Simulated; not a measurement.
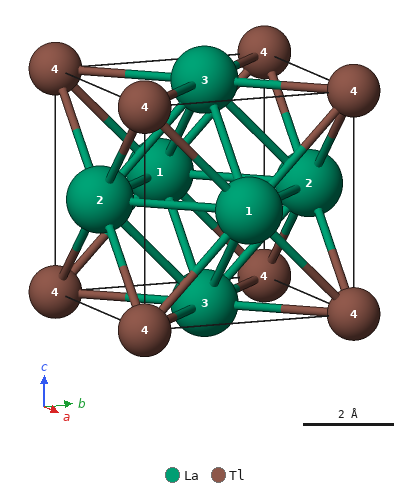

*The starting structure (ball-and-stick view of the cell of the calculation, seen slightly off an axis; atoms are numbered from 1 in the order of the input). An atom can appear more than once, as a periodic image.*

**Molecular dynamics of La3Tl (part 1 of 2)**

The run: molecular dynamics of La3Tl (4 atoms in the cell). Method and program: DFT, LDA, PAW with the program's default frozen-core files, scalar-relativistic, no spin polarisation.

The structure derives from an entry of the Crystallography Open Database. It belongs to a series of runs on one base structure; here: 30 steps of 3.0 fs, thermostat or start set to 1200 K. Figures and captions count atoms from 1; the log counts them from 0 in places.

Input:
```yaml
crystal:
  lattice:
    - [5.06, 0.0, 0.0]
    - [0.0, 5.06, 0.0]
    - [0.0, 0.0, 5.06]
  atoms:
    - { symbol: La, position: [0.0, 0.5, 0.5] }
    - { symbol: La, position: [0.5, 0.0, 0.5] }
    - { symbol: La, position: [0.5, 0.5, 0.0] }
    - { symbol: Tl, position: [0.0, 0.0, 0.0] }
kpoints:
  mp_grid: { grid: [4, 4, 4] }
scf:
  occupations: { method: fermi_dirac, width: 0.08 }
hamiltonian:
  xc: lda
  pseudopotentials: { kind: paw }
output:
  forces: true
  stress: true
md:
  timestep: 3.0
  n_steps: 30
  ensemble: nve
  temperature: 1200
  initial_velocities: maxwell_boltzmann
  seed: 198120
```

Launch command:
```bash
dft run input.yaml --threads 2 --pin off --max-ram 6144MiB --backend cpu --events-out ev --progress --plain --runs-dir out
```

The program's output:
```
Warning: md: disabling space-group detection — thermal motion breaks the input geometry's symmetry, so no spatial operation reduces the k-mesh or symmetrises the density; time reversal is kept, so that k and −k are solved as one point where they differ and the mesh holds both, and exact exchange and, on two spinor components, a DFT+U term hold to it where the run has them: on two components no moment then forms, and a state that bears one, which a typed moment (crystal.atoms[].spin; refused beside efield: under a hybrid functional) reaches, can lie lower, under hf by electronvolts; crystal.symmetry.detect: false (a key that needs symmetry detection or time reversal refuses this as the deck is read) with time_reversal: false beside it drops time reversal too
Warning: output.stress: scf.convergence.dr2_threshold = 4e-9 eV (the default of an md: trajectory) is looser than the 4e-10 eV advised for a printed stress (1e-10 eV for each atom of the cell: 4). What an SCF threshold leaves in a stress goes as its square root, and in the free energy as the threshold itself, and one threshold admits the most on a small cell: of the crystals measured, under no hybrid functional and no lock of the moments, on runs that ended without the residual-converged pass, on stresses that held no estimate of that error, the worst erred by over 100 MPa in a component at 1e-7 eV an atom and by under 5 at 1e-10. Set scf.convergence.dr2_threshold to 4e-10 eV or tighter. The threshold is an SCF's pass mark: one that does not reach it within its budget of iterations ends unconverged, or closes short of it on a stop that the run arms, and scf.convergence.dr2_threshold's page says what that costs each kind of run
Engine: dft, x86_64-unknown-linux-gnu
Pseudopotentials: kind: paw
Pseudopotential: La, paw, valence charge 11, recommended cutoff 420 eV (normal), La.paw
Pseudopotential: Tl, paw, valence charge 13, recommended cutoff 420 eV (normal), Tl.paw
Functional definition: SPW92
  exchange = slater_x
  correlation = pw_c
Crystal: 4 atoms, lattice volume = 129.554 Å³
Basis set: ecut = 420 eV, 2517 PW (Γ)
Bands: 28, of which v1, the nominal top of the filled ones, is band 23 counted from 1 (22 counted from 0)
Symmetry: 1 space group operations
k-points: 36 of 64 (time reversal used)
Non-local potential: La, projectors of the file, l = 0: 3, l = 1: 2, l = 2: 2, l = 3: 3
Non-local potential: Tl, projectors of the file, l = 0: 2, l = 1: 2, l = 2: 2, l = 3: 1
PAW form: soft (Blöchl's): semilocal exchange-correlation on the pseudo side does not see the compensation charge
PAW frozen core: La, regenerated for the run's functional, and the local potential with it (the file was generated under x = pbe(κ = 0.804, μ = 0.2195149727645171), c = pbe(β = 0.06672455060314922))
PAW frozen core: Tl, regenerated for the run's functional, and the local potential with it (the file was generated under x = pbe(κ = 0.804, μ = 0.2195149727645171), c = pbe(β = 0.06672455060314922))
PAW one-centre angular grid: La, 590 points (default); XC on 64 Gauss nodes
PAW one-centre angular grid: Tl, 590 points (default); XC on 64 Gauss nodes
Initial density: superposition of atomic densities (neutral atoms: chi_scale 0, normalization atom), corrected by the library's trained network
Initial wavefunctions: pseudopotential atomic-orbital guess
Functional: x = slater, c = lda
SCF iter   1: F=—  HF=-29376.151158 eV  |F-HF|=—  |Δ(HF+E_count)|=         —  Δρ=5.81e-3  dr2=5.27e-2  ethr=1.77e-3  ⟨swp⟩=5.0  Hψ=4595  notcnv=0
preconditioner: auto → Kerker (q_TF=auto, 2.296 Å⁻¹)  [metal: Δε(μ)=0.019 eV  Ē_g=11.380 eV  σ=0.080 eV  W_gap=0.06  n_scr=26 (ndim 8)  ℏωp=20.6 eV  f_vac=0.000  D(μ)=8.02/eV (n_scr^D=80)]
SCF iter   2: F=—  HF=-29376.138639 eV  |F-HF|=—  |Δ(HF+E_count)|=   1.25e-2  Δρ=2.92e-3  dr2=1.54e-2  ethr=1.14e-4  ⟨swp⟩=2.9  Hψ=2381  notcnv=0
SCF iter   3: F=—  HF=-29376.135526 eV  |F-HF|=—  |Δ(HF+E_count)|=   3.11e-3  Δρ=7.53e-4  dr2=1.35e-3  ethr=3.34e-5  ⟨swp⟩=2.8  Hψ=1433  notcnv=0
SCF iter   4: F=—  HF=-29376.135260 eV  |F-HF|=—  |Δ(HF+E_count)|=   2.66e-4  Δρ=1.23e-4  dr2=2.07e-5  ethr=2.94e-6  ⟨swp⟩=1.7  Hψ=1065  notcnv=0
SCF iter   5: F=—  HF=-29376.135265 eV  |F-HF|=—  |Δ(HF+E_count)|=   4.89e-6  Δρ=2.90e-5  dr2=9.07e-7  ethr=4.51e-8  ⟨swp⟩=2.0  Hψ=1874  notcnv=0
SCF iter   6: F=—  HF=-29376.135266 eV  |F-HF|=—  |Δ(HF+E_count)|=   8.87e-7  Δρ=7.79e-6  dr2=9.52e-8  ethr=1.97e-9  ⟨swp⟩=2.0  Hψ=1395  notcnv=0
SCF iter   7: F=-29376.135266 eV  HF=-29376.135266 eV  |F-HF|=9.35e-10  |Δ(HF+E_count)|=   7.37e-9  Δρ=1.49e-6  dr2=3.79e-9  ethr=8.70e-12  ⟨swp⟩=4.0  Hψ=4921  notcnv=0
SCF 1 converged in 7 iterations: F = -29376.135266 eV  dr2 = 3.79e-9
  greatest PAW one-centre occupation: 0.974 electrons in one spin orbital (limit 2), on the La atom at site 0 (counted from 0), in its partial waves of l = 0
md step     0: t =     0.00 fs  T =  1200.0 K  F+E_penalty+E_count = -29376.13526577 eV  E_kin = 0.465336 eV  conserved = -29375.66992978 eV  P_inst = -3.0939 GPa  (7 SCF iters)
Initial density: handed on by an earlier stage of this run
Initial wavefunctions: those handed on with the density
iter 1 solved again at ethr=5.10e-6 eV; its pass at ethr=3.10e-3 eV (dr2=2.35e-3 eV) is discarded
SCF iter   1: F=—  HF=-29376.135355 eV  |F-HF|=—  |Δ(HF+E_count)|=         —  Δρ=7.81e-4  dr2=2.43e-3  ethr=5.10e-6  ⟨swp⟩=2.6  Hψ=7769  notcnv=0
preconditioner: auto → Kerker (q_TF=auto, 2.296 Å⁻¹)  [metal: Δε(μ)=0.009 eV  Ē_g=11.412 eV  σ=0.080 eV  W_gap=0.03  n_scr=26 (ndim 8)  ℏωp=20.6 eV  f_vac=0.000  D(μ)=7.56/eV (n_scr^D=80)]
SCF iter   2: F=—  HF=-29376.134968 eV  |F-HF|=—  |Δ(HF+E_count)|=   3.87e-4  Δρ=4.35e-4  dr2=7.98e-4  ethr=5.10e-6  ⟨swp⟩=1.2  Hψ=1019  notcnv=0
SCF iter   3: F=—  HF=-29376.134790 eV  |F-HF|=—  |Δ(HF+E_count)|=   1.77e-4  Δρ=4.80e-5  dr2=4.09e-6  ethr=1.73e-6  ⟨swp⟩=2.5  Hψ=1665  notcnv=0
SCF iter   4: F=—  HF=-29376.134790 eV  |F-HF|=—  |Δ(HF+E_count)|=   2.26e-7  Δρ=1.19e-5  dr2=4.02e-7  ethr=8.90e-9  ⟨swp⟩=2.4  Hψ=1787  notcnv=0
SCF iter   5: F=—  HF=-29376.134790 eV  |F-HF|=—  |Δ(HF+E_count)|=   7.29e-8  Δρ=3.56e-6  dr2=2.46e-8  ethr=8.74e-10  ⟨swp⟩=2.3  Hψ=1546  notcnv=0
SCF iter   6: F=-29376.134790 eV  HF=-29376.134790 eV  |F-HF|=1.32e-9  |Δ(HF+E_count)|=   4.78e-9  Δρ=9.07e-7  dr2=1.89e-9  ethr=8.70e-12  ⟨swp⟩=5.2  Hψ=4193  notcnv=0
SCF 2 converged in 6 iterations: F = -29376.134790 eV  dr2 = 1.89e-9
  greatest PAW one-centre occupation: 0.974 electrons in one spin orbital (limit 2), on the La atom at site 1 (counted from 0), in its partial waves of l = 0
md step     1: t =     3.00 fs  T =  1198.8 K  F+E_penalty+E_count = -29376.13479010 eV  E_kin = 0.464860 eV  conserved = -29375.66993012 eV  P_inst = -3.0930 GPa  (6 SCF iters)
[... from here on the SCF iterations and repeated set-up lines of each step are left out, up to the last step ...]
SCF 3 converged in 6 iterations: F = -29376.133361 eV  dr2 = 3.40e-9
md step     2: t =     6.00 fs  T =  1195.1 K  F+E_penalty+E_count = -29376.13336120 eV  E_kin = 0.463430 eV  conserved = -29375.66993109 eV  P_inst = -3.0903 GPa  (6 SCF iters)
SCF 4 converged in 6 iterations: F = -29376.130974 eV  dr2 = 3.78e-9
md step     3: t =     9.00 fs  T =  1188.9 K  F+E_penalty+E_count = -29376.13097357 eV  E_kin = 0.461041 eV  conserved = -29375.66993220 eV  P_inst = -3.0859 GPa  (6 SCF iters)
SCF 5 converged in 7 iterations: F = -29376.127619 eV  dr2 = 3.79e-10
md step     4: t =    12.00 fs  T =  1180.3 K  F+E_penalty+E_count = -29376.12761857 eV  E_kin = 0.457685 eV  conserved = -29375.66993365 eV  P_inst = -3.0798 GPa  (7 SCF iters)
SCF 6 converged in 3 iterations: F = -29376.123285 eV  dr2 = 2.18e-9
md step     5: t =    15.00 fs  T =  1169.1 K  F+E_penalty+E_count = -29376.12328542 eV  E_kin = 0.453350 eV  conserved = -29375.66993575 eV  P_inst = -3.0719 GPa  (3 SCF iters)
SCF 7 converged in 3 iterations: F = -29376.117963 eV  dr2 = 1.61e-9
md step     6: t =    18.00 fs  T =  1155.4 K  F+E_penalty+E_count = -29376.11796279 eV  E_kin = 0.448025 eV  conserved = -29375.66993806 eV  P_inst = -3.0625 GPa  (3 SCF iters)
SCF 8 converged in 2 iterations: F = -29376.111641 eV  dr2 = 1.86e-9
md step     7: t =    21.00 fs  T =  1139.1 K  F+E_penalty+E_count = -29376.11164105 eV  E_kin = 0.441701 eV  conserved = -29375.66993972 eV  P_inst = -3.0516 GPa  (2 SCF iters)
SCF 9 converged in 3 iterations: F = -29376.104315 eV  dr2 = 3.81e-10
md step     8: t =    24.00 fs  T =  1120.2 K  F+E_penalty+E_count = -29376.10431504 eV  E_kin = 0.434374 eV  conserved = -29375.66994066 eV  P_inst = -3.0393 GPa  (3 SCF iters)
SCF 10 converged in 2 iterations: F = -29376.095987 eV  dr2 = 3.12e-9
md step     9: t =    27.00 fs  T =  1098.7 K  F+E_penalty+E_count = -29376.09598681 eV  E_kin = 0.426046 eV  conserved = -29375.66994124 eV  P_inst = -3.0256 GPa  (2 SCF iters)
SCF 11 converged in 7 iterations: F = -29376.086668 eV  dr2 = 2.86e-10
md step    10: t =    30.00 fs  T =  1074.6 K  F+E_penalty+E_count = -29376.08666784 eV  E_kin = 0.416727 eV  conserved = -29375.66994112 eV  P_inst = -3.0107 GPa  (7 SCF iters)
SCF 12 converged in 3 iterations: F = -29376.076381 eV  dr2 = 9.43e-10
md step    11: t =    33.00 fs  T =  1048.1 K  F+E_penalty+E_count = -29376.07638055 eV  E_kin = 0.406440 eV  conserved = -29375.66994035 eV  P_inst = -2.9945 GPa  (3 SCF iters)
SCF 13 converged in 2 iterations: F = -29376.065159 eV  dr2 = 3.83e-9
md step    12: t =    36.00 fs  T =  1019.2 K  F+E_penalty+E_count = -29376.06515903 eV  E_kin = 0.395220 eV  conserved = -29375.66993858 eV  P_inst = -2.9771 GPa  (2 SCF iters)
SCF 14 converged in 3 iterations: F = -29376.053049 eV  dr2 = 9.96e-10
md step    13: t =    39.00 fs  T =   988.0 K  F+E_penalty+E_count = -29376.05304904 eV  E_kin = 0.383113 eV  conserved = -29375.66993601 eV  P_inst = -2.9585 GPa  (3 SCF iters)
SCF 15 converged in 2 iterations: F = -29376.040108 eV  dr2 = 2.32e-9
md step    14: t =    42.00 fs  T =   954.6 K  F+E_penalty+E_count = -29376.04010767 eV  E_kin = 0.370175 eV  conserved = -29375.66993270 eV  P_inst = -2.9387 GPa  (2 SCF iters)
SCF 16 converged in 3 iterations: F = -29376.026402 eV  dr2 = 1.36e-10
md step    15: t =    45.00 fs  T =   919.3 K  F+E_penalty+E_count = -29376.02640248 eV  E_kin = 0.356474 eV  conserved = -29375.66992853 eV  P_inst = -2.9176 GPa  (3 SCF iters)
SCF 17 converged in 2 iterations: F = -29376.012011 eV  dr2 = 1.13e-9
md step    16: t =    48.00 fs  T =   882.2 K  F+E_penalty+E_count = -29376.01201057 eV  E_kin = 0.342087 eV  conserved = -29375.66992387 eV  P_inst = -2.8952 GPa  (2 SCF iters)
SCF 18 converged in 3 iterations: F = -29375.997017 eV  dr2 = 8.94e-10
md step    17: t =    51.00 fs  T =   843.5 K  F+E_penalty+E_count = -29375.99701741 eV  E_kin = 0.327099 eV  conserved = -29375.66991867 eV  P_inst = -2.8717 GPa  (3 SCF iters)
SCF 19 converged in 2 iterations: F = -29375.981516 eV  dr2 = 8.89e-10
md step    18: t =    54.00 fs  T =   803.6 K  F+E_penalty+E_count = -29375.98151565 eV  E_kin = 0.311603 eV  conserved = -29375.66991301 eV  P_inst = -2.8470 GPa  (2 SCF iters)
SCF 20 converged in 2 iterations: F = -29375.965604 eV  dr2 = 2.27e-9
md step    19: t =    57.00 fs  T =   762.5 K  F+E_penalty+E_count = -29375.96560396 eV  E_kin = 0.295697 eV  conserved = -29375.66990710 eV  P_inst = -2.8212 GPa  (2 SCF iters)
SCF 21 converged in 6 iterations: F = -29375.949386 eV  dr2 = 2.48e-9
md step    20: t =    60.00 fs  T =   720.7 K  F+E_penalty+E_count = -29375.94938588 eV  E_kin = 0.279485 eV  conserved = -29375.66990101 eV  P_inst = -2.7944 GPa  (6 SCF iters)
SCF 22 converged in 3 iterations: F = -29375.932969 eV  dr2 = 3.22e-10
md step    21: t =    63.00 fs  T =   678.4 K  F+E_penalty+E_count = -29375.93296875 eV  E_kin = 0.263074 eV  conserved = -29375.66989463 eV  P_inst = -2.7666 GPa  (3 SCF iters)
SCF 23 converged in 3 iterations: F = -29375.916463 eV  dr2 = 4.26e-10
md step    22: t =    66.00 fs  T =   635.9 K  F+E_penalty+E_count = -29375.91646269 eV  E_kin = 0.246575 eV  conserved = -29375.66988814 eV  P_inst = -2.7380 GPa  (3 SCF iters)
SCF 24 converged in 2 iterations: F = -29375.899980 eV  dr2 = 2.74e-9
md step    23: t =    69.00 fs  T =   593.4 K  F+E_penalty+E_count = -29375.89997970 eV  E_kin = 0.230098 eV  conserved = -29375.66988161 eV  P_inst = -2.7088 GPa  (2 SCF iters)
SCF 25 converged in 3 iterations: F = -29375.883633 eV  dr2 = 4.35e-10
md step    24: t =    72.00 fs  T =   551.2 K  F+E_penalty+E_count = -29375.88363265 eV  E_kin = 0.213758 eV  conserved = -29375.66987491 eV  P_inst = -2.6791 GPa  (3 SCF iters)
SCF 26 converged in 2 iterations: F = -29375.867534 eV  dr2 = 1.90e-9
md step    25: t =    75.00 fs  T =   509.7 K  F+E_penalty+E_count = -29375.86753440 eV  E_kin = 0.197666 eV  conserved = -29375.66986832 eV  P_inst = -2.6492 GPa  (2 SCF iters)
SCF 27 converged in 3 iterations: F = -29375.851797 eV  dr2 = 3.76e-10
md step    26: t =    78.00 fs  T =   469.2 K  F+E_penalty+E_count = -29375.85179684 eV  E_kin = 0.181935 eV  conserved = -29375.66986188 eV  P_inst = -2.6192 GPa  (3 SCF iters)
SCF 28 converged in 2 iterations: F = -29375.836530 eV  dr2 = 7.08e-10
md step    27: t =    81.00 fs  T =   429.8 K  F+E_penalty+E_count = -29375.83652987 eV  E_kin = 0.166674 eV  conserved = -29375.66985547 eV  P_inst = -2.5893 GPa  (2 SCF iters)
SCF 29 converged in 2 iterations: F = -29375.821840 eV  dr2 = 2.20e-9
md step    28: t =    84.00 fs  T =   392.0 K  F+E_penalty+E_count = -29375.82184046 eV  E_kin = 0.151991 eV  conserved = -29375.66984929 eV  P_inst = -2.5599 GPa  (2 SCF iters)
SCF 30 converged in 2 iterations: F = -29375.807832 eV  dr2 = 3.28e-9
md step    29: t =    87.00 fs  T =   355.8 K  F+E_penalty+E_count = -29375.80783167 eV  E_kin = 0.137988 eV  conserved = -29375.66984340 eV  P_inst = -2.5312 GPa  (2 SCF iters)
iter 1 solved again at ethr=6.58e-7 eV; its pass at ethr=3.10e-3 eV (dr2=3.03e-4 eV) is discarded
SCF iter   1: F=—  HF=-29375.794675 eV  |F-HF|=—  |Δ(HF+E_count)|=         —  Δρ=3.58e-4  dr2=2.39e-4  ethr=6.58e-7  ⟨swp⟩=3.3  Hψ=7508  notcnv=0
preconditioner: auto → Kerker (q_TF=auto, 2.296 Å⁻¹)  [metal: Δε(μ)=0.027 eV  Ē_g=11.516 eV  σ=0.080 eV  W_gap=0.09  n_scr=26 (ndim 8)  ℏωp=20.6 eV  f_vac=0.000  D(μ)=6.14/eV (n_scr^D=56)]
SCF iter   2: F=—  HF=-29375.794625 eV  |F-HF|=—  |Δ(HF+E_count)|=   5.00e-5  Δρ=1.93e-4  dr2=6.80e-5  ethr=5.20e-7  ⟨swp⟩=1.9  Hψ=1051  notcnv=0
SCF iter   3: F=—  HF=-29375.794605 eV  |F-HF|=—  |Δ(HF+E_count)|=   1.96e-5  Δρ=3.22e-5  dr2=2.99e-6  ethr=1.48e-7  ⟨swp⟩=3.0  Hψ=2064  notcnv=0
SCF iter   4: F=—  HF=-29375.794602 eV  |F-HF|=—  |Δ(HF+E_count)|=   3.44e-6  Δρ=1.01e-5  dr2=2.15e-7  ethr=6.49e-9  ⟨swp⟩=2.0  Hψ=1242  notcnv=0
SCF iter   5: F=—  HF=-29375.794602 eV  |F-HF|=—  |Δ(HF+E_count)|=   4.32e-8  Δρ=2.29e-6  dr2=8.38e-9  ethr=4.67e-10  ⟨swp⟩=2.8  Hψ=1993  notcnv=0
SCF iter   6: F=-29375.794602 eV  HF=-29375.794602 eV  |F-HF|=2.11e-10  |Δ(HF+E_count)|=  7.20e-10  Δρ=5.21e-7  dr2=6.05e-10  ethr=8.70e-12  ⟨swp⟩=4.6  Hψ=3766  notcnv=0
SCF 31 converged in 6 iterations: F = -29375.794602 eV  dr2 = 6.05e-10
md step    30: t =    90.00 fs  T =   321.7 K  F+E_penalty+E_count = -29375.79460172 eV  E_kin = 0.124764 eV  conserved = -29375.66983782 eV  P_inst = -2.5035 GPa  (6 SCF iters)
```

Run time: a run of the calculation behind this (4 atoms in its input) needed 2.7 min on 2 threads of Arm Neoverse V1, with a peak memory of 0.47 GiB. The host was shared, so the time is rough. The program was a development build.
